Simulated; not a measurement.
# Formation energy and levels of the hydrogen on a lattice site H_O in Al2O3 (R-3c)

Charge states of H_O in Al2O3 (R-3c), set against the band edges. Model: a cell of 80 host atoms with 1 O taken out and 1 H put in.

Main program and level: unnamed code; place-levels on PBEsol runs: charge-transition levels and formation energies with image-charge correction and potential alignment at the atomic sites; PAW set soft_1.

**What experiment says.**

For Al2O3, alpha (corundum) (high-purity reference sample), “Multi-petahertz electron interference in Cr:Al2O3 solid-state material” (2018, pmc:5906618) quotes earlier work: band gap (optical band gap of host from absorption) 8.7 eV [literature value quoted for a high-purity sample; optical absorption edge, temperature …].

### Step 1. Starting point

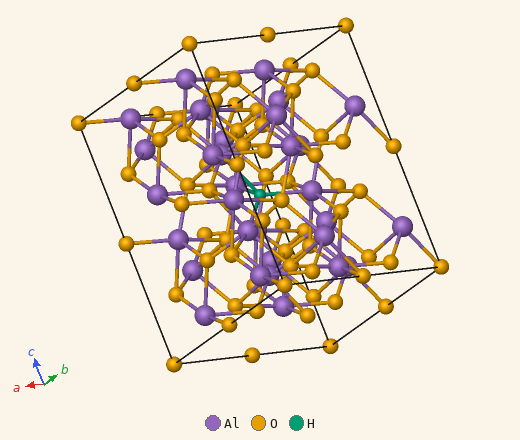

Start, viewed slightly off an axis; aluminium purple, oxygen orange, hydrogen teal. Bonds to atoms that aren't drawn are left out. Some periodic images of atoms are drawn too.

The cell holds 80 atoms: 32 Al, 47 O and 1 H. Cell: a = 10.278 Å, b = 10.278 Å, c = 10.278 Å, α = 55.3°, β = 55.3°, γ = 55.3°. It derives from Al2O3 (space group R-3c). Nearest the centre at fractional (0.625, 0.278, 0.472): H49 at 0.00 Å, Al2 at 1.86 Å, Al41 at 1.86 Å, Al53 at 1.97 Å, Al54 at 1.97 Å, O16 at 2.53 Å, O80 at 2.53 Å, O58 at 2.62 Å.

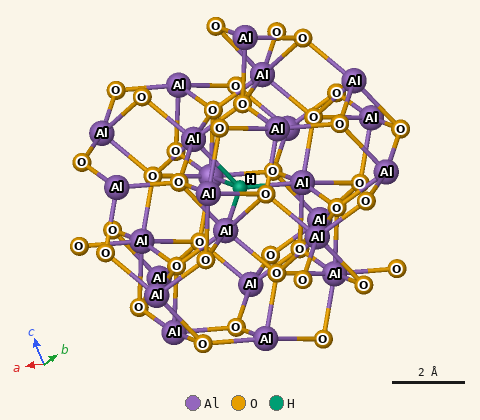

The atoms within 5 Å of the centre.

The host's dielectric constants go in as inputs: (3.29, 3.29, 3.26) for the electrons alone, (9.66, 9.66, 11.75) with the ions, from a response run on this crystal (DFPT, PBEsol) at that run's own cell.

The cell's shortest repeat is 9.5 Å.

### Step 2. What was run first

A transition level is the Fermi level at which two charge states cost the same, so each charge needs its own total energy, at its own relaxed structure.

Random displacements of about 0.05 Å break the site symmetry at the start, so that the relaxation can reach a distorted minimum if there is one. Forces are taken at one point at (¼, ¼, ¼). The cell holds 1 electron more than the neutral one, with a uniform background that keeps it neutral on the whole.

The sampling was tested on the host first: at the k-points planned (1x1x1 shifted 0.25 0.25 0.25) its energy lies 0.004 eV an atom from the dense-mesh value, under the bound of 0.02 eV set for this test; that bounds the host's error, not the defect's.

One state's input; the others differ in charge, spin, start and seed, and in occupations where the table says so.

The input, qm1.relax/input.yaml:

```yaml
crystal:
  lattice:
    - [4.77330533, 2.75586912, 8.67524507]
    - [-4.77330533, 2.75586912, 8.67524507]
    - [0.0, -5.51173823, 8.67524507]
  atoms:
    - { symbol: Al, position: [0.3239766, 0.3239766, 0.3239766] }
    - { symbol: Al, position: [0.4260234, 0.4260234, 0.4260234] }
[... 8 atom lines left out ...]
    - { symbol: Al, position: [0.3239766, 0.3239766, 0.8239766] }
[... 4 atom lines left out ...]
    - { symbol: O, position: [0.47208415, 0.125, 0.77791585] }
[... 1 atom line left out ...]
    - { symbol: O, position: [0.375, 0.22208415, 0.52791585] }
[... 1 atom line left out ...]
    - { symbol: O, position: [0.27791585, 0.47208415, 0.625] }
[... 5 atom lines left out ...]
    - { symbol: O, position: [0.47208415, 0.625, 0.27791585] }
[... 14 atom lines left out ...]
    - { symbol: Al, position: [0.8239766, 0.3239766, 0.3239766] }
[... 3 atom lines left out ...]
    - { symbol: O, position: [0.72208415, 0.02791585, 0.375] }
    - { symbol: O, position: [0.97208415, 0.125, 0.27791585] }
    - { symbol: O, position: [0.52791585, 0.375, 0.22208415] }
[... 1 atom line left out ...]
    - { symbol: H, position: [0.625, 0.27791585, 0.47208415] }
    - { symbol: O, position: [0.77791585, 0.47208415, 0.125] }
[... 2 atom lines left out ...]
    - { symbol: Al, position: [0.5739766, 0.0739766, 0.5739766] }
    - { symbol: Al, position: [0.6760234, 0.1760234, 0.6760234] }
[... 2 atom lines left out ...]
    - { symbol: O, position: [0.52791585, 0.375, 0.72208415] }
    - { symbol: O, position: [0.875, 0.22208415, 0.52791585] }
[... 3 atom lines left out ...]
    - { symbol: Al, position: [0.9260234, 0.9260234, 0.4260234] }
[... 2 atom lines left out ...]
    - { symbol: O, position: [0.72208415, 0.52791585, 0.375] }
[... 7 atom lines left out ...]
    - { symbol: Al, position: [0.5739766, 0.5739766, 0.5739766] }
[... 6 atom lines left out ...]
    - { symbol: O, position: [0.77791585, 0.97208415, 0.625] }
  host:
    repeats: [2, 2, 2]
    atoms:
      - { symbol: Al, position: [0.6479532, 0.6479532, 0.6479532] }
      - { symbol: Al, position: [0.8520468, 0.8520468, 0.8520468] }
      # ... 8 more atoms of the perfect host
total_charge: -1
basis:
  ecutwfc: 420
  xc_grid: 2
hamiltonian:
  xc: pbesol
  pseudopotentials: { kind: paw, paw: { folder: soft_1 }, xc_functional: pbe }
kpoints:
  mp_grid: { grid: [1, 1, 1], shift: [0.25, 0.25, 0.25] }
scf:
  occupations: { method: fixed }
  max_iter: 100
output:
  forces: true
  charged_corrections:
    epsilon: [3.29, 3.29, 3.26]
    static_epsilon: [9.66, 9.66, 11.75]
    defect_position: [0.625, 0.277916, 0.472084]
relax:
  f_tol: 0.02
  max_steps: 80
  random_displacement: { amplitude: 0.05, seed: 3377 }
checkpoint:
  write: "../qm1.relax.run"
  compress: false
  write_wavefunctions: true
  write_every: 100000
```

Launch:

```bash
$ dft run input.yaml --threads 4 --pin off --max-ram 7536MiB --backend cpu --events-out ev --progress --plain --runs-dir out
```

The relaxed structure is kept and the sampling changed to a 2×2×2 shifted mesh.

The run of this state that the levels use, under PBEsol:

The input, qm1.point/input.yaml:

```yaml
crystal:
  checkpoint: "../qm1.relax.run"
  host: checkpoint
total_charge: -1
basis:
  ecutwfc: 420
  xc_grid: 2
hamiltonian:
  xc: pbesol
  pseudopotentials: { kind: paw, paw: { folder: soft_1 }, xc_functional: pbe }
kpoints:
  mp_grid: { grid: [2, 2, 2], shift: [0.5, 0.5, 0.5] }
scf:
  occupations: { method: fermi_dirac, width: 0.01 }
  max_iter: 100
output:
  forces: true
  eigenvalues: true
  charged_corrections:
    epsilon: [3.29, 3.29, 3.26]
    static_epsilon: [9.66, 9.66, 11.75]
    defect_position: [0.625, 0.277916, 0.472084]
  eigenstates: { localisation: true }
  populations: true
  band_densities: [{ bands: [v1, v1] }, { bands: [c1, c1] }]
  write_density: true
  write_potential: true
  volumetric_format: npy
checkpoint:
  read: "../qm1.relax.run"
  write: "../qm1.point.run"
  compress: false
  write_wavefunctions: false
  write_every: 100000
```

Relaxations under PBEsol at one point at (¼, ¼, ¼); times on 4 threads of Arm Neoverse V1, shared host:

```csv
charge,moment (μB),occupations,outcome,steps,largest displacement against the far atoms (Å),time
−1,0,fixed,converged,13,0.62,1.7 min
0,1,fixed,converged,8,0.35,2.3 min
+1,0,fixed,converged,5,0.11,46 s
+2,1,fixed,converged,7,0.11,3 min
```

Single points under PBEsol at a 2×2×2 shifted mesh; times on 4 threads of Arm Neoverse V1, shared host:

```csv
charge,moment (μB),occupations,outcome,time
−1,0,fermi-dirac,converged,72 s
0,1,fermi-dirac,converged,2.5 min
+1,0,fermi-dirac,converged,67 s
+2,1,fermi-dirac,converged,2.8 min
```

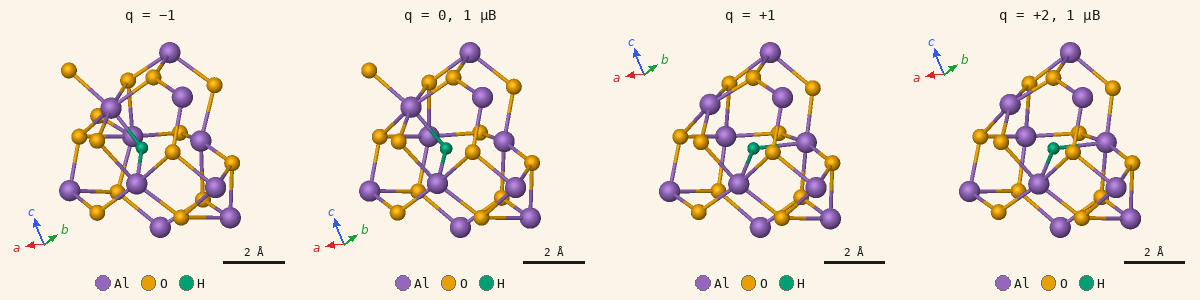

The structures near the centre after relaxation with PBEsol, by charge.

Distances (Å) from H49 to the nearest atoms after relaxation with PBEsol:

```csv
charge,moment (μB),1.,2.,3.,4.,5.,6.
−1,0,Al 1.55,Al 1.68,O 2.20,Al 2.31,Al 2.37,O 2.39
0,1,Al 1.68,Al 1.85,Al 2.19,Al 2.24,O 2.39,O 2.42
+1,0,Al 1.92,Al 1.92,Al 2.16,Al 2.16,O 2.56,O 2.56
+2,1,Al 1.91,Al 1.91,Al 2.15,Al 2.15,O 2.56,O 2.56
```

### Step 3. Levels against the band edges, PBEsol

A charged cell interacts with its images and the background, and its potential has another zero than the host's. place-levels removes the first by a point-charge model, screened by the static dielectric constant since the ions have relaxed around the charge, and the second by comparing potentials at atoms far from the defect.

The host is a run of the defect-free crystal in the same cutoffs, grids and k-points, so that basis and sampling errors cancel in part in the differences. The host is run in a cell of 10 atoms on a matching mesh. Its band edges are searched through the zone by a band path, so the gap is smaller than, or equal to, that on the mesh. Chemical potentials are energies per atom of O (O2 molecule) and H (H2 molecule), run with the same functional and cutoff.

The input, levels.point.yaml:

```yaml
host:
  run: host.point.run
states: [qm1.point.run, q0_M1.point.run, qp1.point.run, qp2_M1.point.run]
geometry_from:
  qm1.point.run: qm1.relax.run
  q0_M1.point.run: q0_M1.relax.run
  qp1.point.run: qp1.relax.run
  qp2_M1.point.run: qp2_M1.relax.run
  host.point.run: host.relax.run
chemical_potentials:
  O:
    energy: -558.291301
    dataset: <sha256 of the dataset>
  H:
    energy: -15.609228
    dataset: "<sha256 of the dataset>"
epsilon: [3.29, 3.29, 3.26]
static_epsilon: [9.66, 9.66, 11.75]
vertical:
  - { from: qm1.point.run, to: qm1.point_neutral.run }
  - { from: qp1.point.run, to: qp1.point_neutral.run }
  - { from: qp2_M1.point.run, to: qp2_M1.point_neutral.run }
```

Launch:

```bash
$ dft place-levels levels.point.yaml -- --threads 4 --pin off --max-ram 7536MiB
```

Numbers of over 12 decimals in the logs are rounded to 6 here.

Log:

```text
[... repeated set-up lines and file paths are left out, and long positions are rounded to six places ...]
(+2/+1) 0.000 eV above the valence edge (-0.515 eV without the band-filling correction), 6.038 eV under the conduction edge
(+1/0) 5.764 eV above the valence edge, 0.274 eV under the conduction edge
(0/-1) 5.946 eV above the valence edge, 0.093 eV under the conduction edge
formation energy of charge +2: +2.415 eV with the Fermi level at the valence edge
formation energy of charge +1: +2.415 eV with the Fermi level at the valence edge
formation energy of charge 0: +8.179 eV with the Fermi level at the valence edge
formation energy of charge -1: +14.125 eV with the Fermi level at the valence edge
vertical -1 to 0: no energy, since no alignment is typed
  the change from vertical[0].from (qm1.point.run) to vertical[0].to (qm1.point_neutral.run): by its potential at epsilon [3.29, 3.29, 3.26] it stands at 0.536 0.274 0.488, with an rms radius of about 1.6 Å (1.1 0.8 0.8 Å across the planes of the cell's [...]
vertical +1 to 0: no energy, since no alignment is typed
  the change from vertical[1].from (qp1.point.run) to vertical[1].to (qp1.point_neutral.run): by its potential at epsilon [3.29, 3.29, 3.26] it stands at 0.625 0.282 0.469, with an rms radius of about 3.1 Å (2.1 1.6 1.6 Å across the planes of the cell's [...]
vertical +2 to 0: no energy, since no alignment is typed
  the change from vertical[2].from (qp2_M1.point.run) to vertical[2].to (qp2_M1.point_neutral.run): by its potential at epsilon [3.29, 3.29, 3.26] it stands at 0.623 0.288 0.460, with an rms radius of about 4.1 Å (2.6 2.2 2.2 Å across the planes of the cell's [...]
  edges by pbesol, gap 6.038 eV; the host is sampled to repeats of 19.09 Å
  the defect's cells are sampled to repeats of 19.09 Å, like sampling
  charge +2: -43300.5617 eV with its correction of +0.446 eV, at epsilon [9.66, 9.66, 11.75], aligned at sites: -0.2346 eV, mean over 29 atomic sites at or beyond 4.77 Å from the defect at [0.6250, 0.2779, 0.4721], with +0.000000 for the charge's moments and [...]
  states[3] (qp2_M1.point.run): levels filled in part (TS 0.006 eV): its energy is of no whole electron's
  charge +1: -43293.5715 eV with its correction of +0.117 eV, at epsilon [9.66, 9.66, 11.75], aligned at sites: -0.1116 eV, mean over 29 atomic sites at or beyond 4.77 Å from the defect at [0.6250, 0.2779, 0.4721], with +0.000000 for the charge's moments and [...]
  charge 0: +0.000 eV for its dipole among its images, +0.000 omitted
  charge -1: -43266.8515 eV with its correction of +0.319 eV, at epsilon [9.66, 9.66, 11.75], aligned at sites: -0.0905 eV, mean over 29 atomic sites at or beyond 4.77 Å from the defect at [0.6250, 0.2779, 0.4721], with -0.002997 for the charge's moments and [...]
  of states[3] (qp2_M1.point.run): it parts from the run at its places by a charge that spreads by about 2.6 Å along one vector (1.4 Å or more is wide), by its potential at epsilon [3.29, 3.29, 3.26], taken for that of held ions (one typed too small widens [...]
  of states[2] (qp1.point.run): it parts from the run at its places by a charge that spreads by about 2.1 Å along one vector (1.4 Å or more is wide), by its potential at epsilon [3.29, 3.29, 3.26], taken for that of held ions (one typed too small widens it), [...]
  of states[1] (q0_M1.point.run): its displacements don't fall off away from the defect: farther atoms stand 0.014 Å off the host's places. [...]
  of states[0] (qm1.point.run): its displacements don't fall off away from the defect: farther atoms stand 0.026 Å off the host's places. [...]
  of vertical[0].from (qm1.point.run): its displacements don't fall off away from the defect: farther atoms stand 0.026 Å off the host's places. [...]
  of vertical[0].to (qm1.point_neutral.run): its displacements don't fall off away from the defect: farther atoms stand 0.026 Å off the host's places. [...]
  of vertical[1].from (qp1.point.run): it parts from the run at its places by a charge that spreads by about 2.1 Å along one vector (1.4 Å or more is wide), by its potential at epsilon [3.29, 3.29, 3.26], taken for that of held ions (one typed too small [...]
  of vertical[1].to (qp1.point_neutral.run): its moments are held at its close (magnetization.spin_locking), by a field of 0.176 eV a Bohr magneton, and its energy and levels are of the state that this holds: a run that lets them go can end lower
  vertical[2].from (qp2_M1.point.run): levels filled in part (TS 0.006 eV): its energy is of no whole electron's
  of vertical[2].from (qp2_M1.point.run): its moments are held at its close (magnetization.spin_locking), by a field of 0.003 eV a Bohr magneton, and its energy and levels are of the state that this holds: a run that lets them go can end lower; [...]
  of vertical[2].to (qp2_M1.point_neutral.run): its moments are held at its close (magnetization.spin_locking), by a field of 0.157 eV a Bohr magneton, and its energy and levels are of the state that this holds: a run that lets them go can end lower
```

Elapsed: 0.51 s, on 4 threads of Arm Neoverse V1, shared host.

Levels between the charges placed, in eV above the valence top:

```csv
,gap (eV),(+2/+1),(+1/0),(0/−1)
PBEsol,6.04,0.00,5.76,5.95
```

Corrections by state:

```csv
charge,moment (μB),image terms and alignment (eV),band filling (eV),ε used,"over the lowest of its charge, as the program ranks them, band filling apart (eV)"
+2,1.0,0.446,-0.515,"principal values (9.66, 9.66, 11.75)",0.000
+1,0.0,0.117,-,"principal values (9.66, 9.66, 11.75)",0.000
0,1.0,0.000,-,-,0.000
−1,0.0,0.319,-,"principal values (9.66, 9.66, 11.75)",0.000
```

The charged structures listed were also run neutral, and place-levels reads from each pair, by the potential or the spins, how wide the charge is by which they differ; that can be the carrier of either run.

```csv
charge,rms radius (Å),spread where it is widest against the cell (Å),wide from (Å),reading
+2,4.1,2.64,1.36,wide
+1,3.1,2.09,1.36,wide
−1,1.6,1.10,1.36,narrow
```

The neutral runs of these pairs need not share the spin of the lowest neutral state, and very wide values only mean spread over the cell.

From the program's caveats on the states, each cut to its opening words:

- charge +2 (1 μB): it parts from the run at its places by a charge that spreads by about 2.6 Å along one vector (1.4 Å or more is wide), by its potential at epsilon [3.29, 3.29, [...]
- charge +2 (1 μB): a band-filling correction moves a carrier to the host's band edge, which changes its energy by -0.515 eV
- charge +2 (1 μB): its moments are held at its close (magnetization.spin_locking), by a field of 0.003 eV a Bohr magneton, and its energy and levels are of the state that this [...]
- charge +1: it parts from the run at its places by a charge that spreads by about 2.1 Å along one vector (1.4 Å or more is wide), by its potential at epsilon [3.29, 3.29, [...]
- charge 0 (1 μB): its displacements don't fall off away from the defect: farther atoms stand 0.014 Å off the host's places
- charge −1: its displacements don't fall off away from the defect: farther atoms stand 0.026 Å off the host's places

The host's formation energy from the elements is -3.093 eV per atom; it sets how far the chemical potentials can move.

(Part 1 of 2 ends here.)

[Logs are printed without paths, hosts, clocks, repeated set-up lines and the standing remarks that a program may print on its own settings, such as how far it seeks lower states.]

[Hosts, paths, dates, database ids (printed as entryN), source tags and the programs' standing remarks are cut or masked in the printed files.]

[Where a table of states has a column of steps, it counts the stored structures, which are thinned; the runs took as many ionic steps or more.]

[A defect's name tells the site on which it was built; relaxed atoms can leave that site.]

[For some hosts the program warned that the k-mesh of the response run may be too coarse for force constants and the static dielectric constant; such warnings are not shown here.]
